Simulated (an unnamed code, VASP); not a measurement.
# Cross-check of SiC (Moissanite 3C) between VASP and the unnamed code

Aim: how closely do two programs agree when they are given the same cell, functional and k mesh? The cell comes out of the VASP series on this material, whose earlier steps may have relaxed, scaled or displaced it; both programs get it as it stands.

Method: plane waves, with VASP 6.6.1 beside it; relaxation of cell and atoms at LDA, in the unnamed code.

### 1. Set-up

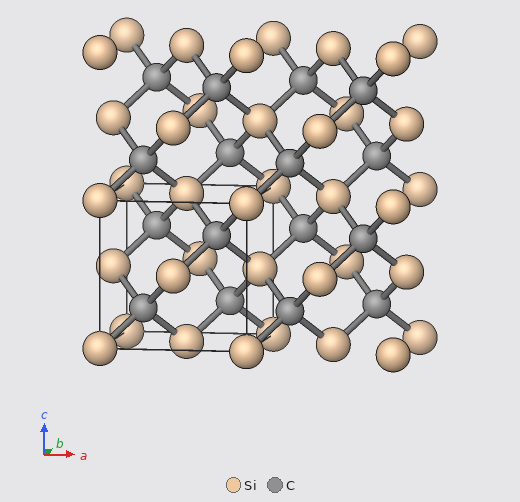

Start, viewed slightly off an axis; silicon light orange, carbon grey. 2×1×2 cells are drawn. This picture shows the conventional cell, with its axes. Bonds to atoms that aren't drawn are left out. Some periodic images of atoms are drawn too.

As a file:

```xyz
2
Lattice="0.0000 2.1658 2.1658 2.1658 0.0000 2.1658 2.1658 2.1658 0.0000" Properties=species:S:1:pos:R:3 pbc="T T T"
Si    0.0000    0.0000    0.0000
C     3.2487    3.2487    3.2487
```

### 2. VASP: relaxation of cell and atoms, LDA

The relaxed volume is the usual yardstick between codes: its relative difference is about their pressure difference at one cell divided by the bulk modulus.

Lines of VASP's logs that name or quote its potential files are left out.

The input, INCAR:

```
SYSTEM = SiC
PREC = Accurate
ENCUT = 520
EDIFF = 1E-07
NELM = 100
ISMEAR = 0
SIGMA = 0.03
LREAL = .FALSE.
ALGO = Normal
GGA = CA
NBANDS = 10
LORBIT = 11
LWAVE = .FALSE.
LCHARG = .FALSE.
KPAR = 8
IBRION = 2
NSW = 50
ISIF = 3
EDIFFG = -0.002
```

The input, POSCAR:

```
SiC
1.0
    0.0000000000      2.1657828511      2.1657828511
    2.1657828511      0.0000000000      2.1657828511
    2.1657828511      2.1657828511      0.0000000000
Si C
1 1
Direct
    0.0000000000      0.0000000000      0.0000000000
    0.7500000000      0.7500000000      0.7500000000
```

The input, KPOINTS:

```
Automatic mesh
0
Gamma
12 12 12
0 0 0
```

Potentials, in the order of the species: Si and C (LDA family, release 64).

Launch:

```sh
> mpirun -np 8 vasp_std
```

Numbers of over 12 decimals in the logs are rounded to 6 here.

The program printed:

```text
[banner, memory and clock lines left out]
running    8 mpi-ranks, on    1 nodes
 distrk:  each k-point on    1 cores,    8 groups
 distr:  one band on    1 cores,    1 groups

 POSCAR found type information on POSCAR SiC
 POSCAR found :  2 types and       2 ions
|                                                                             |
|           W    W    AA    RRRRR   N    N  II  N    N   GGGG   !!!           |
|           W    W   A  A   R    R  NN   N  II  NN   N  G    G  !!!           |
|           W    W  A    A  R    R  N N  N  II  N N  N  G       !!!           |
|           W WW W  AAAAAA  RRRRR   N  N N  II  N  N N  G  GGG   !            |
|           WW  WW  A    A  R   R   N   NN  II  N   NN  G    G                |
|           W    W  A    A  R    R  N    N  II  N    N   GGGG   !!!           |
|                                                                             |
|     For optimal performance we recommend to set                             |
|       NCORE = 2 up to number-of-cores-per-socket                            |
|     NCORE specifies how many cores store one orbital (NPAR=cpu/NCORE).      |
|     This setting can greatly improve the performance of VASP for DFT.       |
|     The default, NCORE=1 might be grossly inefficient on modern             |
|     multi-core architectures or massively parallel machines. Do your        |
|     Unfortunately you need to use the default for GW and RPA                |
|     calculations (for HF NCORE is supported but not extensively tested      |
|     yet).                                                                   |
|                                                                             |

 LDA part: xc-table for (Slater(with rela. corr.)+CA(PZ))
 , standard interpolation
 POSCAR, INCAR and KPOINTS ok, starting setup
 FFT: planning ... GRIDC
 FFT: planning ... GRID_SOFT
 FFT: planning ... GRID
 WAVECAR not read
 entering main loop
       N       E                     dE             d eps       ncg     rms          rms(c)
DAV:   1     0.173706501262E+01    0.17371E+01   -0.40431E+03  1512   0.670E+02
DAV:   2    -0.181214277825E+02   -0.19858E+02   -0.18837E+02  1866   0.113E+02
DAV:   3    -0.187306778055E+02   -0.60925E+00   -0.60825E+00  1724   0.169E+01
DAV:   4    -0.187332650772E+02   -0.25873E-02   -0.25871E-02  1656   0.137E+00
DAV:   5    -0.187332766237E+02   -0.11546E-04   -0.11546E-04  1682   0.857E-02    0.926E+00
DAV:   6    -0.167384196939E+02    0.19949E+01   -0.75478E+00  1502   0.132E+01    0.409E+00
DAV:   7    -0.166635620843E+02    0.74858E-01   -0.39126E-01  1686   0.391E+00    0.182E+00
DAV:   8    -0.166430547560E+02    0.20507E-01   -0.27122E-02  1528   0.107E+00    0.177E-01
DAV:   9    -0.166426922429E+02    0.36251E-03   -0.18048E-03  1764   0.248E-01    0.951E-02
DAV:  10    -0.166427062309E+02   -0.13988E-04   -0.11182E-04  1526   0.706E-02    0.318E-02
DAV:  11    -0.166427065492E+02   -0.31836E-06   -0.31186E-06  1716   0.120E-02    0.132E-02
DAV:  12    -0.166427063232E+02    0.22603E-06   -0.67675E-07  1494   0.426E-03    0.598E-04
DAV:  13    -0.166427063268E+02   -0.36458E-08   -0.27641E-08   764   0.114E-03
   1 F= -.16642706E+02 E0= -.16642706E+02  d E =-.166427E+02
 curvature:   0.00 expect dE= 0.000E+00 dE for cont linesearch  0.000E+00
 trial: gam= 0.00000 g(F)=  0.162E-47 g(S)=  0.299E-07 ort = 0.000E+00 (trialstep = 0.100E+01)
 search vector abs. value=  0.300E-07
 reached required accuracy - stopping structural energy minimisation
```

OUTCAR, selected parts (step 2):

```text
ion  position               nearest neighbor table
   1  0.000  0.000  0.000-   2 1.88   2 1.88   2 1.88   2 1.88
   2  0.750  0.750  0.750-   1 1.88   1 1.88   1 1.88   1 1.88

  LATTYP: Found a face centered cubic cell.
 ALAT       =     4.3315657022

 Subroutine GETGRP returns: Found 24 space group operations
 (whereof 24 operations were pure point group operations)

The static configuration has the point symmetry T_d .

 Found     72 irreducible k-points:

   k-points           NKPTS =     72   k-points in BZ     NKDIM =     72   number of bands    NBANDS=     10

   dimension x,y,z NGX =    24 NGY =   24 NGZ =   24
   dimension x,y,z NGXF=    48 NGYF=   48 NGZF=   48

   ENCUT  =  520.0 eV  38.22 Ry    6.18 a.u.   5.69  5.69  5.69*2*pi/ulx,y,z

   NELECT =       8.0000    total number of electrons

 k-points in reciprocal lattice and weights: Automatic mesh
   0.00000000  0.00000000  0.00000000       0.001
   0.08333333  0.00000000  0.00000000       0.005
   0.16666667  0.00000000  0.00000000       0.005
   0.25000000  0.00000000  0.00000000       0.005
   0.33333333  0.00000000  0.00000000       0.005
   0.41666667  0.00000000  0.00000000       0.005
   0.50000000  0.00000000  0.00000000       0.002
   0.08333333  0.08333333  0.00000000       0.003
   0.16666667  0.08333333  0.00000000       0.014
[...]
-0.33333333  0.50000000  0.16666667       0.007
  -0.25000000  0.50000000  0.25000000       0.003

 average (electrostatic) potential at core
       1 -81.6773       2 -48.7688

 E-fermi :   8.4105

 k-point     1 :       0.0000    0.0000    0.0000
  band No.  band energies     occupation
      1      -7.1884      2.00000
      2       8.2706      2.00000
      3       8.2706      2.00000
      4       8.2706      2.00000
      5      14.7779      0.00000
      6      15.5890      0.00000
      7      15.5890      0.00000
      8      15.5890      0.00000
      9      22.8364      0.00000
    ...

 k-point     2 :       0.0833    0.0000    0.0000
  band No.  band energies     occupation
      1      -7.0502      2.00000
      2       7.5507      2.00000
      3       8.1748      2.00000
      4       8.1748      2.00000
      5      14.9571      0.00000
      6      15.7661      0.00000
      7      15.7661      0.00000
      8      15.7823      0.00000
      9      22.0669      0.00000
    ...

 k-point     3 :       0.1667    0.0000    0.0000
  band No.  band energies     occupation
      1      -6.6393      2.00000
      2       5.9059      2.00000
      3       7.9380      2.00000
      4       7.9380      2.00000
      5      14.7406      0.00000
      6      16.1080      0.00000
      7      16.1080      0.00000
      8      16.7223      0.00000
      9      21.2609      0.00000
    ...

  Total       -0.0006427     -0.0006427     -0.0006427      0.0000000     -0.0000000      0.0000000
  in kB       -0.0506786     -0.0506786     -0.0506786      0.0000000     -0.0000000      0.0000000
  external PRESSURE =      -0.0506786 kB  Pullay stress =       0.0000000 kB

  energy-cutoff  :      520.00
  volume of cell :       20.32
      direct lattice vectors                 reciprocal lattice vectors
     0.000000000  2.165782851  2.165782851    -0.230863403  0.230863403  0.230863403
     2.165782851  0.000000000  2.165782851     0.230863403 -0.230863403  0.230863403
     2.165782851  2.165782851  0.000000000     0.230863403  0.230863403 -0.230863403

 POSITION                                       TOTAL-FORCE (eV/Angst)
 -----------------------------------------------------------------------------------
      0.00000      0.00000      0.00000         0.000000      0.000000      0.000000
      3.24867      3.24867      3.24867        -0.000000     -0.000000     -0.000000
 -----------------------------------------------------------------------------------
    total drift:                               -0.000000     -0.000000     -0.000000

  FREE ENERGIE OF THE ION-ELECTRON SYSTEM (eV)
  ---------------------------------------------------
  free  energy   TOTEN  =       -16.6427063268 eV

  energy  without entropy=      -16.6427063268  energy(sigma->0) =      -16.64270633

 reached required accuracy - stopping structural energy minimisation

 total charge
# of ion       s       p       d       tot
------------------------------------------
    1        0.715   0.996   0.000   1.711
    2        0.830   1.727   0.000   2.557
--------------------------------------------------
tot          1.545   2.724   0.000   4.268

[... 3 further parts left out ...]
```

CONTCAR:

```
SiC
   1.00000000000000
     0.0000000000000000    2.1657828510999999    2.1657828510999999
     2.1657828510999999    0.0000000000000000    2.1657828510999999
     2.1657828510999999    2.1657828510999999    0.0000000000000000
  Si              C
     1     1
Direct
     0.0000000000000000    0.0000000000000000    0.0000000000000000
     0.7500000000000000    0.7500000000000000    0.7500000000000000
```

### 3. The unnamed code: relaxation of cell and atoms, LDA

The unnamed code runs on its default PAW (the set named soft_2) files.

The same cell, functional (in two slightly different forms), mesh and smearing now go to the unnamed code, which takes its cutoff from its data sets.

The input, input.yaml:

```yaml
crystal:
  lattice:
    - [0.0, 2.1657828511, 2.1657828511]
    - [2.1657828511, 0.0, 2.1657828511]
    - [2.1657828511, 2.1657828511, 0.0]
  atoms:
    - { symbol: Si, position: [0.0, 0.0, 0.0] }
    - { symbol: C, position: [0.75, 0.75, 0.75] }
hamiltonian:
  xc: lda
  pseudopotentials: { kind: paw }
kpoints:
  mp_grid: { grid: [12, 12, 12] }
scf:
  occupations: { method: gaussian, width: 0.03 }
relax:
  f_tol: 0.01
  max_steps: 60
  cell: { stress_tol: 0.05 }
output:
  forces: true
  stress: true
```

Launch:

```sh
> dft run input.yaml --threads 4 --pin off --max-ram 9216MiB --backend cpu --events-out ev --progress --plain --runs-dir out
```

The program printed:

```text
Engine: dft, aarch64-unknown-linux-gnu
Pseudopotentials: kind: paw
Pseudopotential: Si, paw, valence charge 4, recommended cutoff 420 eV (normal), Si.paw
Pseudopotential: C, paw, valence charge 4, recommended cutoff 420 eV (normal), C.paw
Functional definition: SPW92
  exchange = slater_x
  correlation = pw_c
Crystal: 2 atoms, lattice volume = 20.318 Å³
Basis set: ecut = 420 eV, 411 PW (Γ)
Bands: 8, of which v1, the nominal top of the filled ones, is band 4 counted from 1 (3 counted from 0)
Symmetry: 24 space group operations
Space group: F-43m (ITA 216), of the structure as read, at distance tolerance 2.7e-5 Å
k-points: 72 of 1728 (time reversal used)
Non-local potential: Si, projectors of the file, l = 0: 2, l = 1: 2, l = 2: 2
Non-local potential: C, projectors of the file, l = 0: 2, l = 1: 2, l = 2: 1
PAW form: soft (Blöchl's): semilocal exchange-correlation on the pseudo side does not see the compensation charge
PAW frozen core: Si, regenerated for the run's functional, and the local potential with it (the file was generated under x = pbe(κ = 0.804, μ = 0.219515), c = pbe(β = 0.066725))
PAW frozen core: C, regenerated for the run's functional, and the local potential with it (the file was generated under x = pbe(κ = 0.804, μ = 0.219515), c = pbe(β = 0.066725))
PAW one-centre angular grid: Si, 110 points (default); XC on 64 Gauss nodes
PAW one-centre angular grid: C, 110 points (default); XC on 64 Gauss nodes
Initial density: superposition of atomic densities (neutral atoms: chi_scale 0, normalization atom), corrected by the library's trained network
Initial wavefunctions: pseudopotential atomic-orbital guess
Functional: x = slater, c = lda
SCF iter   1: F=—  HF=-852.204249 eV  |F-HF|=—  |Δ(HF+E_count)|=         —  Δρ=7.57e-3  dr2=1.17e-2  ethr=1.77e-3  ⟨swp⟩=6.0  Hψ=4775  notcnv=0
preconditioner: auto → none  [insulator: Δε(μ)=1.230 eV  Ē_g=14.052 eV  σ=0.030 eV  W_gap=1.00  n_scr=0 (ndim 8)  ℏωp=23.3 eV  f_vac=0.000  D(μ)=0.00/eV (n_scr^D=0)  ε∞_Penn≈3.7]
SCF iter   2: F=—  HF=-852.201068 eV  |F-HF|=—  |Δ(HF+E_count)|=   3.18e-3  Δρ=3.48e-3  dr2=1.16e-3  ethr=1.46e-4  ⟨swp⟩=2.3  Hψ=1490  notcnv=0
SCF iter   3: F=—  HF=-852.200760 eV  |F-HF|=—  |Δ(HF+E_count)|=   3.08e-4  Δρ=1.46e-3  dr2=1.70e-4  ethr=1.45e-5  ⟨swp⟩=2.4  Hψ=928  notcnv=0
SCF iter   4: F=—  HF=-852.200720 eV  |F-HF|=—  |Δ(HF+E_count)|=   4.02e-5  Δρ=2.90e-4  dr2=7.19e-6  ethr=2.12e-6  ⟨swp⟩=1.0  Hψ=576  notcnv=0
SCF iter   5: F=—  HF=-852.200718 eV  |F-HF|=—  |Δ(HF+E_count)|=   2.42e-6  Δρ=2.10e-5  dr2=3.93e-8  ethr=8.99e-8  ⟨swp⟩=1.4  Hψ=674  notcnv=0
SCF iter   6: F=-852.200718 eV  HF=-852.200718 eV  |F-HF|=4.66e-11  |Δ(HF+E_count)|=   8.33e-9  Δρ=1.46e-6  dr2=1.54e-10  ethr=4.92e-10  ⟨swp⟩=2.5  Hψ=1966  notcnv=0
SCF 1 converged in 6 iterations: F = -852.200718 eV  dr2 = 1.54e-10
  greatest PAW one-centre occupation: 0.639 electrons in one spin orbital (limit 2), on the C atom at site 1 (counted from 0), in its partial waves of l = 0
relax step   1: F+E_penalty+E_count = -852.20071770 eV  Δ(F+E_penalty+E_count) = +0.000e0 eV  max|allowed force component| = 4.071e-16 eV/Å  Δτ_max = 0.0000 Å  P = -0.410 GPa  Ω = 20.318 Å³  (6 SCF iters, dr2 threshold 1.00e-7 eV, accepted)
[...]
relax step   2: F+E_penalty+E_count = -852.20079999 eV  Δ(F+E_penalty+E_count) = -8.229e-5 eV  max|allowed force component| = 1.110e-16 eV/Å  Δτ_max = 0.0000 Å  P = -0.195 GPa  Ω = 20.299 Å³  energy of the carried Pulay correction = +4.674e-5 eV  (3 SCF iters, dr2 threshold 2.00e-7 eV, accepted)
[...]
relax step   3: F+E_penalty+E_count = -852.20085247 eV  Δ(F+E_penalty+E_count) = -5.248e-5 eV  max|allowed force component| = 1.388e-16 eV/Å  Δτ_max = 0.0000 Å  P = +0.001 GPa  Ω = 20.282 Å³  energy of the carried Pulay correction = +8.904e-5 eV  (3 SCF iters, dr2 threshold 9.48e-8 eV, accepted)
[...]
relax step   4: F+E_penalty+E_count = -852.20073338 eV  Δ(F+E_penalty+E_count) = +1.191e-4 eV  max|allowed force component| = 1.249e-16 eV/Å  Δτ_max = 0.0000 Å  P = -0.005 GPa  Ω = 20.282 Å³  stress off target by 4.88e-3 GPa  SCF on the basis re-selected at this cell (its energy is not comparable with the rows above)  (5 SCF iters)
basis re-selected at this cell: Δ(F+E_penalty+E_count) = +1.191e-4 eV, ΔP = -0.006 GPa vs the last step (what re-selecting the basis moved, of the pressure what is left beyond the Pulay correction that the steps carried, after the strain that the cell walked since its last selection, with what the two solves' SCF thresholds leave and, on support functions, any second-order correction that the steps lacked; it is no m [...]
SCF converged after 5 iterations
Free energy (F): -852.200733 eV
Harris-Foulkes:  -852.200733 eV  (|F-HF|=3.41e-12)
Internal energy: -852.200733 eV  (E = F + TS)
E sigma→0 (E₀):  -852.200733 eV
Fermi energy:    10.146979 eV
--- Per-component energies (eV) ---
  E_band       = 28.651166
  E_kinetic    = 136.794442
  E_local      = -105.056714  (includes V_loc(G=0)·N_el)
  E_nonlocal   = 54.184799
  E_hartree    = 31.578353
  E_xc         = -105.072957
  E_vxc        = -109.833883  (∫ρ·V_xc dr)
  E_paw        = -578.084856  (= ΣΔE_a)
  E_vpaw       = -10.594181  (= ΣTr[D̂ρ^β])
  E_aug_tail   = 0.000016  (compensation charges beyond the density's cutoff)
  E_ewald      = -286.690979
  E_core_change = 0.147163  (= ΣΔE_core)
  E_smearing   = -0.000000  (= −TS)
  E_closure    = 0.000000  (closes the sum)
  Σ components = -852.200733   (vs F -852.200733, Δ=0.00e0)
--- Forces (eV/Å), atoms counted from 1 ---
  atom   1  Si    -0.00000000     0.00000000     0.00000000
  atom   2  C      0.00000000    -0.00000000    -0.00000000
  max |Σ_I F_I| component: 7.40e-17 eV/Å
--- Stress (GPa, compression-positive) ---
       -0.004882      -0.000000       0.000000
        0.000000      -0.004882       0.000000
        0.000000       0.000000      -0.004882
  P = ⅓ Tr σ = -0.0049 GPa (-0.049 kbar)
--- Relaxed structure (3 steps of the walk, 3 accepted, 1 SCFs on fresh bases) ---
  F+E_penalty+E_count = -852.20073338 eV   max|allowed force component| = 1.249e-16 eV/Å   (the final SCF, on the basis selected at the relaxed cell)
  cell:  # Å, volume = 20.2817 Å³
    - [0, 2.164504, 2.164504]
    - [2.164504, 0, 2.164504]
    - [2.164504, 2.164504, 0]
  atoms:
    - { symbol: Si, position: [0, 0, 0] }
    - { symbol: C, position: [0.750000, 0.750000, 0.750000] }
```

The job ended after 2.6 s (4 threads of Arm Neoverse N1, shared host; peak memory 0.29 GiB; 8.2 s of CPU time).

### 4. Differences

Known differences besides the PAW data sets themselves: the two LDA forms differ slightly; both relaxations stop at a tolerance, which leaves soft axes loose, and VASP keeps its plane-wave basis; the cutoff is 420 eV in the unnamed code and 520 eV in VASP; the unnamed code makes its cores anew for this functional, VASP keeps those of its LDA data sets; the unnamed code adds a Pulay correction to the stress that steers its cell, VASP none. Total energies have different zeros and are not compared.

Both answers:

| quantity | unnamed code | VASP | difference |
| --- | --- | --- | --- |
| volume (Å³) | 20.28 | 20.32 | -0.18 % |
| edge a after relaxation, in the typed setting (Å) | 3.061 | 3.063 | -0.06 % |

The walks stopped with 0.00 GPa left in the unnamed code and -0.01 GPa in VASP; each walk ends within a tolerance, so the volume difference is uncertain by about these residues over the bulk modulus, most in soft cells.

### 5. Results

```
difference in volume (relaxation of cell and atoms, LDA) : -0.18 %
```

The difference in volume is -0.18 % (relaxation of cell and atoms, LDA), within the 1.2 % picked in this series as the mark of a large difference, as far as the stopping tolerances let one tell. How closely two codes agree says nothing of how well the functional describes the real material.

[Lines on the potential files, build, host, timing and source positions are cut from VASP's logs without a mark.]

[Logs are printed without paths, hosts, clocks, repeated set-up lines and the standing remarks that a program may print on its own settings, such as how far it seeks lower states.]

[Hosts, paths, dates, database ids (printed as entryN), source tags and the programs' standing remarks are cut or masked in the printed files.]
